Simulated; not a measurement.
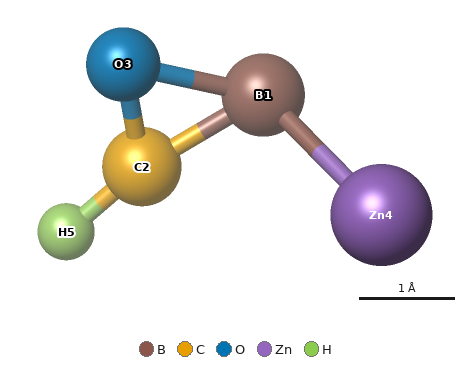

Figure 1. The input geometry (ball-and-stick view, seen at an oblique angle; atoms are numbered from 1 in the order of the input). Sticks mark near contacts. Bond lengths as drawn: B–C 1.49 Å, B–O 1.59 Å, B–Zn 2.16 Å, C–H 1.09 Å and C–O 1.28 Å.

## Single-point calculation, with input and output: CHBOZn

The run: single-point calculation of CHBOZn. Method and program: RKS PBE0-D4/def2-TZVPP.

The geometry is a minimum found at another level. The geometry comes from this level: PBE0-D4/def2-TZVP.

### The input
```yaml
crystal:
  periodic: [false, false, false]
  atoms:
    - {symbol: B, position_ang: [-0.873132, -0.175530, 0.399625]}
    - {symbol: C, position_ang: [0.503787, 0.394612, 0.285351]}
    - {symbol: O, position_ang: [-0.356099, 1.156587, -0.286541]}
    - {symbol: Zn, position_ang: [-0.837758, -2.007011, -0.744969]}
    - {symbol: H, position_ang: [1.563213, 0.631342, 0.346524]}
basis:
  gaussian: {orbitals: def2-TZVPP}
hamiltonian: {xc: pbe0, dispersion: d4}
output: {orbitals: {seedname: orbitals}}
```

Hardware: 2 threads of Arm Neoverse V1, 95 GiB of memory available, shared host.

Run as:
```bash
dft run in.yaml --threads 2 --pin off --events-out ev --progress --plain --max-ram 4352MiB
```

### Log
```
Functional definition: PBE0
  name "PBE0"
  cite "Adamo & Barone, J. Chem. Phys. 110, 6158 (1999) doi:10.1063/1.478522"
  cite "Perdew, Burke & Ernzerhof, Phys. Rev. Lett. 77, 3865 (1996) doi:10.1103/PhysRevLett.77.3865"
  parent pbe
  parameter a = 0.25
  parameter kappa = 0.804
  parameter beta = 0.06672455060314922
  exchange = (1 - a)*pbe_x(kappa = kappa, mu = beta*pi^2/3) + a*exact_x
  correlation = pbe_c(beta = beta)
1143 factors; their error is unknown
mean field evaluation 1: about -52165.1332 eV, gradient 7.9e1 eV
mean field evaluation 2: about -51874.4138 eV, gradient 2.7e2 eV
mean field evaluation 4: about -52175.2800 eV, gradient 5.8e1 eV
mean field evaluation 8: about -52182.3615 eV, gradient 4.7e-1 eV
mean field evaluation 16: about -52182.4473 eV, gradient 1.3e-3 eV
mean field -52182.44732185 eV, -1917.6695685449 hartree, gradient 3.5e-5 eV, S^2 0.000000; 0 other end points of the search recorded, 0 dependent functions left out
reference -52182.44734870 eV, -1917.6695695314 hartree; 25, 25 occupied and 146, 146 virtual orbitals, 1143 factors
Total energy: -52182.53811933 eV, -1917.6729052908 hartree
```

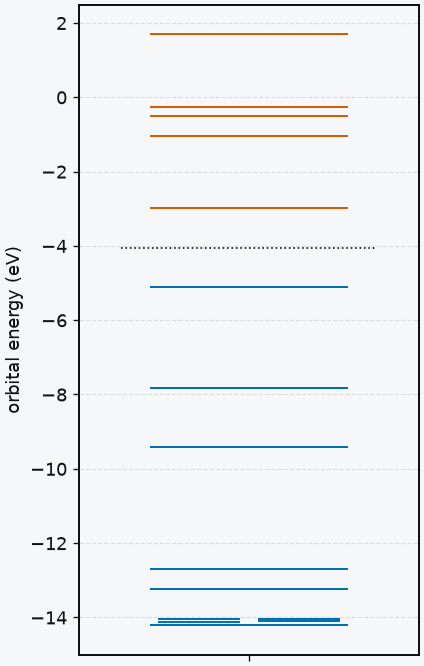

Figure 2. Orbital energies near the frontier; the dotted line parts filled from empty levels, and levels within 0.02 eV of each other stand side by side. Highest filled −5.12 eV, lowest empty −2.98 eV, 2.14 eV apart.

### Summary

| quantity | value |
| --- | --- |
| outcome | converged |
| total energy | −52182.5381 eV |
| mean-field energy | −52182.4473 eV |
| dispersion energy | −0.0908 eV |
| SCF solution under orbital rotations | stable |
| HOMO | −5.12 eV |
| LUMO | −2.98 eV |
| wall time | 3.7 s (CPU time 7 s) |
| peak memory | 0.33 GiB |
